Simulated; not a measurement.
# A failed many-body run on Sr2GaSbO6 (I4/m)

A first try at the G0W0 gap of Sr2GaSbO6 (I4/m), what the program said, and an input that works.

Calculated with an electronic-structure code; G0W0 on LDA, plane waves, PAW; PAW set soft_1.

## (1) Starting point

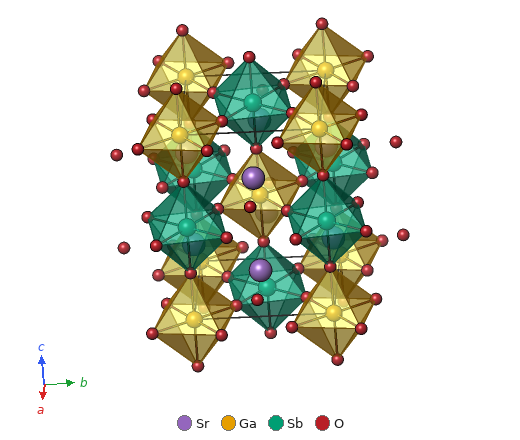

The starting structure, seen slightly off an axis (strontium purple, gallium orange, antimony teal, oxygen red). This picture shows the conventional cell, with its axes. Some periodic images of atoms are drawn too.

The cell and positions are those that the Materials Project relaxed with its own functionals (PBE, PBE+U or r2SCAN), kept fixed. Spin-orbit coupling is left out unless a step names it.

## (2) First try

File input.yaml:

```yaml
crystal:
  lattice:
    - [-2.797294, 2.797294, 4.052986]
    - [2.797294, -2.797294, 4.052986]
    - [2.797294, 2.797294, -4.052986]
  atoms:
    - { symbol: Sr, position: [0.75, 0.25, 0.5] }
    - { symbol: Sr, position: [0.25, 0.75, 0.5] }
    - { symbol: Ga, position: [0.0, 0.0, 0.0] }
    - { symbol: Sb, position: [0.5, 0.5, 0.0] }
    - { symbol: O, position: [0.791948, 0.708613, 0.500561] }
    - { symbol: O, position: [0.291387, 0.791948, 0.083335] }
    - { symbol: O, position: [0.708613, 0.208052, 0.916665] }
    - { symbol: O, position: [0.208052, 0.291387, 0.499439] }
    - { symbol: O, position: [0.747908, 0.747908, 0.0] }
    - { symbol: O, position: [0.252092, 0.252092, 0.0] }
kpoints:
  mp_grid: { grid: [1, 1, 1] }
hamiltonian:
  xc: lda
  pseudopotentials: { kind: paw, paw: { folder: soft_1 }, xc_functional: pbe }
scf:
  occupations: { method: fixed }
gw:
  n_empty_bands: 206
  ecut_chi: 80
  qp_bands: [v3, c3]
  qp_kpoints: band_edges
  screening: { model: contour_deformation }
```

Run with:

```console
$ dft run input.yaml --threads 24 --pin off --max-ram 82944MiB --backend cuda --events-out ev --progress --plain --runs-dir out --devices 1 --max-vram 78GiB
```

Numbers of over 12 decimals in the logs are rounded to 6 here.

Log:

```text
GPUs: using 1 of 1 available (devices: 1).
Engine: dft, aarch64-unknown-linux-gnu
Pseudopotentials: kind: paw
Pseudopotential: Sr, paw, valence charge 10, recommended cutoff 420 eV (normal), soft_1/Sr.paw
Pseudopotential: Ga, paw, valence charge 13, recommended cutoff 420 eV (normal), soft_1/Ga.paw
Pseudopotential: Sb, paw, valence charge 15, recommended cutoff 420 eV (normal), soft_1/Sb.paw
Pseudopotential: O, paw, valence charge 6, recommended cutoff 420 eV (normal), soft_1/O.paw
Functional definition: SPW92
  exchange = slater_x
  correlation = pw_c
device memory: the entry about to start is reckoned to put 1.1 GiB on a device that reports 157.6 GiB free (of which the cap on the GPU budget leaves the run 78.0 GiB)
GPU FFT provider: cuFFT
GPU libraries: cuBLAS 13.8.1, cuFFT 12.4.0, cuSOLVER 12.3.2
GPU matrix products: emulated (plane waves: as basis.precision tells), large ones in fixed point in workspaces of 1.00 GiB
Crystal: 10 atoms, lattice volume = 126.856 Å³
Basis set: ecut = 420 eV, 2469 PW (Γ)
Bands: 52, of which v1, the nominal top of the filled ones, is band 42 counted from 1 (41 counted from 0)
Symmetry: 8 space group operations
Space group: I4/m (ITA 87), of the structure as read, at distance tolerance 5.0e-5 Å
k-points: 1
Non-local potential: Sr, projectors of the file, l = 0: 3, l = 1: 2, l = 2: 2
Non-local potential: Ga, projectors of the file, l = 0: 2, l = 1: 2, l = 2: 3, l = 3: 1
Non-local potential: Sb, projectors of the file, l = 0: 2, l = 1: 2, l = 2: 2, l = 3: 1
Non-local potential: O, projectors of the file, l = 0: 2, l = 1: 2, l = 2: 1
PAW form: soft (Blöchl's): semilocal exchange-correlation on the pseudo side does not see the compensation charge
PAW frozen core: Sr, regenerated for the run's functional, and the local potential with it (the file was generated under x = pbe(κ = 0.804, μ = 0.219515), c = pbe(β = 0.066725))
PAW frozen core: Ga, regenerated for the run's functional, and the local potential with it (the file was generated under x = pbe(κ = 0.804, μ = 0.219515), c = pbe(β = 0.066725))
PAW frozen core: Sb, regenerated for the run's functional, and the local potential with it (the file was generated under x = pbe(κ = 0.804, μ = 0.219515), c = pbe(β = 0.066725))
PAW frozen core: O, regenerated for the run's functional, and the local potential with it (the file was generated under x = pbe(κ = 0.804, μ = 0.219515), c = pbe(β = 0.066725))
PAW one-centre angular grid: Sr, 110 points (default); XC on 64 Gauss nodes
PAW one-centre angular grid: Ga, 590 points (default); XC on 64 Gauss nodes
PAW one-centre angular grid: Sb, 590 points (default); XC on 64 Gauss nodes
PAW one-centre angular grid: O, 110 points (default); XC on 64 Gauss nodes
Initial density: superposition of atomic densities (chi_scale 0.1, normalization cell, long waves kept (reshape's long-wave potential 0.00 eV rms))
Initial wavefunctions: pseudopotential atomic-orbital guess
GPU buffer pool allocated for 64000 grid points (all kernels)
GPU transforms: local potential and band sums: pruned to the plane-wave sphere, on 40×40×40
Functional: x = slater, c = lda
SCF iter   1: F=—  HF=-20263.447318 eV  |F-HF|=—  |Δ(HF+E_count)|=         —  Δρ=8.23e-2  dr2=7.47e0  ethr=3.10e-3  ⟨swp⟩=5.0  Hψ=208  notcnv=0  defer=6
preconditioner: auto → Resta (q_TF=auto, 2.547 Å⁻¹)  ε∞=4.3  [insulator: Δε(μ)=1.897 eV  Ē_g=16.339 eV  n_scr=26 (ndim 8)  ℏωp=29.5 eV  f_vac=0.000  ε∞_Penn≈4.3]
SCF iter   2: F=—  HF=-20261.579146 eV  |F-HF|=—  |Δ(HF+E_count)|=    1.87e0  Δρ=4.29e-2  dr2=1.96e0  ethr=3.10e-3  ⟨swp⟩=3.0  Hψ=97  notcnv=0  defer=8
SCF iter   3: F=—  HF=-20260.917338 eV  |F-HF|=—  |Δ(HF+E_count)|=   6.62e-1  Δρ=1.49e-2  dr2=2.47e-1  ethr=2.33e-3  ⟨swp⟩=3.0  Hψ=103  notcnv=0  defer=6
SCF iter   4: F=—  HF=-20260.854844 eV  |F-HF|=—  |Δ(HF+E_count)|=   6.25e-2  Δρ=5.22e-3  dr2=2.33e-2  ethr=2.94e-4  ⟨swp⟩=2.0  Hψ=93  notcnv=0  defer=8
SCF iter   5: F=—  HF=-20260.857265 eV  |F-HF|=—  |Δ(HF+E_count)|=   2.42e-3  Δρ=5.11e-3  dr2=2.79e-2  ethr=2.77e-5  ⟨swp⟩=3.0  Hψ=95  notcnv=0  defer=8
SCF iter   6: F=—  HF=-20260.851622 eV  |F-HF|=—  |Δ(HF+E_count)|=   5.64e-3  Δρ=5.40e-4  dr2=3.38e-4  ethr=2.77e-5  ⟨swp⟩=2.0  Hψ=70  notcnv=0  defer=8
SCF iter   7: F=—  HF=-20260.851570 eV  |F-HF|=—  |Δ(HF+E_count)|=   5.15e-5  Δρ=1.38e-4  dr2=2.33e-5  ethr=4.03e-7  ⟨swp⟩=2.0  Hψ=92  notcnv=0  defer=8
SCF iter   8: F=—  HF=-20260.851571 eV  |F-HF|=—  |Δ(HF+E_count)|=   1.11e-6  Δρ=7.20e-5  dr2=4.67e-6  ethr=2.78e-8  ⟨swp⟩=2.0  Hψ=84  notcnv=0  defer=7
SCF iter   9: F=—  HF=-20260.851565 eV  |F-HF|=—  |Δ(HF+E_count)|=   6.20e-6  Δρ=1.98e-5  dr2=3.91e-7  ethr=5.55e-9  ⟨swp⟩=2.0  Hψ=83  notcnv=0  defer=7
SCF iter  10: F=-20260.851565 eV  HF=-20260.851565 eV  |F-HF|=2.63e-9  |Δ(HF+E_count)|=   2.83e-8  Δρ=3.81e-6  dr2=2.33e-8  ethr=1.19e-10  ⟨swp⟩=14.0  Hψ=236  notcnv=0
SCF 1 converged in 10 iterations: F = -20260.851565 eV  dr2 = 2.33e-8
[...]
device memory: the entry about to start is reckoned to put 1.3 GiB on a device that reports 157.6 GiB free (of which the cap on the GPU budget leaves the run 78.0 GiB)
NSCF: frozen V_eff on 1 k-points
[...]
device memory: the entry about to start is reckoned to put 1.4 GiB on a device that reports 157.6 GiB free (of which the cap on the GPU budget leaves the run 78.0 GiB)
NSCF: frozen V_eff on 1 k-points
G₀W₀ screening: q 1/1
G₀W₀ self-energy: k 1/1
device memory: the entry about to start is reckoned to put 0.8 GiB on a device that reports 157.5 GiB free (of which the cap on the GPU budget leaves the run 78.0 GiB)
NSCF: frozen V_eff on 1 k-points
device memory: the entry about to start is reckoned to put 0.8 GiB on a device that reports 157.5 GiB free (of which the cap on the GPU budget leaves the run 78.0 GiB)
NSCF: frozen V_eff on 1 k-points
device memory: the entry about to start is reckoned to put 0.8 GiB on a device that reports 157.5 GiB free (of which the cap on the GPU budget leaves the run 78.0 GiB)
NSCF: frozen V_eff on 1 k-points
device memory: the entry about to start is reckoned to put 0.8 GiB on a device that reports 157.5 GiB free (of which the cap on the GPU budget leaves the run 78.0 GiB)
NSCF: frozen V_eff on 1 k-points
device memory: the entry about to start is reckoned to put 0.8 GiB on a device that reports 157.5 GiB free (of which the cap on the GPU budget leaves the run 78.0 GiB)
NSCF: frozen V_eff on 1 k-points
device memory: the entry about to start is reckoned to put 0.8 GiB on a device that reports 157.5 GiB free (of which the cap on the GPU budget leaves the run 78.0 GiB)
NSCF: frozen V_eff on 1 k-points
SCF converged after 10 iterations
Free energy (F): -20260.851565 eV
Harris-Foulkes:  -20260.851565 eV  (|F-HF|=2.63e-9)
Internal energy: -20260.851565 eV  (E = F + TS)
E sigma→0 (E₀):  -20260.851565 eV
Fermi energy:    9.750129 eV
--- Per-component energies (eV) ---
  E_band       = -208.679412
  E_kinetic    = 1774.794557
  E_local      = -5918.499349  (includes V_loc(G=0)·N_el)
  E_nonlocal   = 1121.628088
  E_hartree    = 2488.694949
  E_xc         = -930.733964
  E_vxc        = -1002.425918  (∫ρ·V_xc dr)
  E_paw        = -12429.585310  (= ΣΔE_a)
  E_vpaw       = -1161.571907  (= ΣTr[D̂ρ^β])
  E_aug_tail   = 0.004729  (compensation charges beyond the density's cutoff)
  E_ewald      = -6370.612356
  E_core_change = 3.457091  (= ΣΔE_core)
  E_smearing   = -0.000000  (= −TS)
  E_closure    = 0.000000  (closes the sum)
  Σ components = -20260.851565   (vs F -20260.851565, Δ=0.00e0)
--- Band table (eV) ---
  k-point 0: bands = [... 38 lower, 9.0825, 9.0825, 9.7501, 9.7501, 10.4255, 14.1972, 14.7875, 14.7875, ... 6 higher]
--- G₀W₀: contour deformation, 7 samples at zero and on the imaginary axis and 1 off it, 1 q-point, 206 empty bands' worth ---
  eigenvalues of the whole cell's RPA ε∞ on this k-mesh (on a slab, of 1 + 4πα/V) = 31.0342, 31.0342, 37.4993; static W/v taken at q = 0 is 0.030252
  gw.qp_kpoints: band_edges: 1 of 1 stored k-point solved, in 1 pass; an edge of the gap read off the rows below is read off those points alone
    ik  band        ε_KS         Σx   Σc(E_QP)       V_xc       Z   E_QP_lin       E_QP  E_QP is
     0    40      9.0825   -26.3641     6.1295   -20.2387  0.6890     9.0867     9.0867  root
     0    41      9.7501   -27.0504     6.3680   -20.6806  0.6965     9.7483     9.7483  root
     0    42      9.7501   -27.0504     6.3680   -20.6806  0.6965     9.7483     9.7483  root
     0    43     10.4255   -14.1003    -4.8519   -19.8197  0.7242    11.3180    11.2930  root
     0    44     14.1972    -5.6930    -5.6387   -11.8485  0.7636    14.7215    14.7139  root
     0    45     14.7875    -8.1532    -5.8190   -14.6699  0.7503    15.5055    15.4852  root
```

The job ended after 1.4 s (1 × NVIDIA GB200 (shared by 2 runs) with 24 threads of Arm Neoverse V2, shared host; peak memory 1.3 GiB).

**What went wrong?**

The run ended normally, though the input holds a fault or crude settings.

The fault: G0W0 on a mesh far too coarse. So few points can't sample the density or the screening, and the band edges may lie elsewhere in the zone.

It printed a gap of 1.54 eV, which is an artefact of the settings.

## (3) A better input

Now the one-shot GW correction: screening in the RPA, then the self-energy of the levels asked for. This step takes PAW set soft_1 files.

Edit input.yaml of step 2 so:

```diff
@@ -17,3 +17,3 @@
 kpoints:
-  mp_grid: { grid: [1, 1, 1] }
+  mp_grid: { grid: [4, 4, 4] }
 hamiltonian:
@@ -24,4 +24,4 @@
 gw:
-  n_empty_bands: 206
-  ecut_chi: 80
+  n_empty_bands: 270
+  ecut_chi: 96
   qp_bands: [v3, c3]
```

Log:

```text
GPUs: using 1 of 1 available (devices: 1).
[...]
Crystal: 10 atoms, lattice volume = 126.856 Å³
Basis set: ecut = 420 eV, 2469 PW (Γ)
Bands: 52, of which v1, the nominal top of the filled ones, is band 42 counted from 1 (41 counted from 0)
Symmetry: 8 space group operations
[...]
k-points: 14 of 64
[...]
SCF iter   1: F=—  HF=-20273.840099 eV  |F-HF|=—  |Δ(HF+E_count)|=         —  Δρ=7.37e-2  dr2=6.78e0  ethr=3.10e-3  ⟨swp⟩=6.8  Hψ=3035  notcnv=0  defer=95
[...]
SCF iter   6: F=—  HF=-20271.193790 eV  |F-HF|=—  |Δ(HF+E_count)|=   1.09e-3  Δρ=5.85e-4  dr2=3.46e-4  ethr=4.50e-6  ⟨swp⟩=2.1  Hψ=1173  notcnv=0  defer=112
[...]
SCF iter   8: F=—  HF=-20271.193742 eV  |F-HF|=—  |Δ(HF+E_count)|=   6.27e-6  Δρ=5.78e-5  dr2=3.22e-6  ethr=3.14e-8  ⟨swp⟩=2.0  Hψ=1183  notcnv=0  defer=108
[...]
SCF 1 converged in 10 iterations: F = -20271.193743 eV  dr2 = 1.43e-8
[...]
SCF converged after 10 iterations
[...]
4    43     12.9408   -15.9887    -3.7700   -21.2832  0.7823    14.5070    14.4652  root
     4    44     14.7095   -13.5331    -4.4996   -19.5893  0.7838    16.3037    16.2661  root
     4    45     16.1164    -8.3248    -4.5656   -14.3004  0.8113    17.5662    17.5265  root
     5    40      8.1466   -25.6632     4.9601   -20.2180  0.7367     7.6551     7.6617  root
     5    41      8.2340   -25.6600     4.8978   -20.2861  0.7395     7.7518     7.7579  root
     5    42      8.7455   -26.0936     4.9403   -20.6947  0.7455     8.2826     8.2870  root
     5    43     12.9549   -16.0470    -3.7639   -21.3360  0.7821    14.5220    14.4798  root
     5    44     14.6634   -13.3618    -4.5008   -19.4102  0.7852    16.2478    16.2109  root
[...]
13    42      8.9026   -26.3537     4.8817   -21.0659  0.7432     8.4929     8.4965  root
    13    43     13.4382   -16.7043    -3.8828   -22.1778  0.7748    15.0819    15.0289  root
    13    44     15.7790    -8.4941    -4.3486   -14.2535  0.8105    17.2288    17.1897  root
    13    45     15.8672    -8.8554    -4.4200   -14.6548  0.8113    17.2826    17.2465  root
```

The job ended after 6.8 s (1 × NVIDIA GB200 (shared by 2 runs) with 24 threads; peak memory 1.4 GiB).

This step gave:

```yaml
bands_summed: 312
rpa_eps_infinity_on_this_mesh_eigenvalues: 4.706, 4.718, 4.718
plane_waves_in_the_screening_matrix: 275
q_points_in_the_mesh: 64
g0w0_gap_on_the_mesh: 2.703 eV
k_of_the_valence_top: -0.5, -0.5, -0.5
k_of_the_conduction_bottom: 0, 0, 0
starting_gap_on_the_mesh: 1.208 eV
z_at_the_valence_top: 0.7432
z_at_the_conduction_bottom: 0.7958
least_direct_g0w0_gap_on_the_computed_points: 2.707 eV
```

The gap on the mesh goes from 1.21 eV to 2.70 eV, a correction of +1.50 eV, though a band edge has moved to another state.

## (4) Results

| Item | Value |
| --- | --- |
| first try | converged after 1.4 s |
| better run | G0W0 gap on the mesh 2.70 eV (4×4×4 mesh, 270 empty bands, screening to 96 eV, PAW set soft_1 files) |

The second run differs in: mesh, empty bands and screening cutoff (eV). Bands and cutoff are finite, so the gap is not at the basis limit. The miss can reach some tenths of an eV and take either sign; the mesh is an error of its own. The many-body steps are scalar-relativistic: spin-orbit coupling is not in them.

[Paths, hosts, dates, memory and timing lines, banners, echoed tables and standing remarks are left out of the program output.]

[Logs are printed without paths, hosts, clocks, repeated set-up lines and the standing remarks that a program may print on its own settings, such as how far it seeks lower states.]

[Runs of the session that timed out or met a known fault of the program may be left out.]

[Cells called generated may have been cut or substituted from an entry of the Crystallography Open Database or the Materials Project.]

[Hosts, paths, dates, database ids (printed as entryN), source tags and the programs' standing remarks are cut or masked in the printed files.]
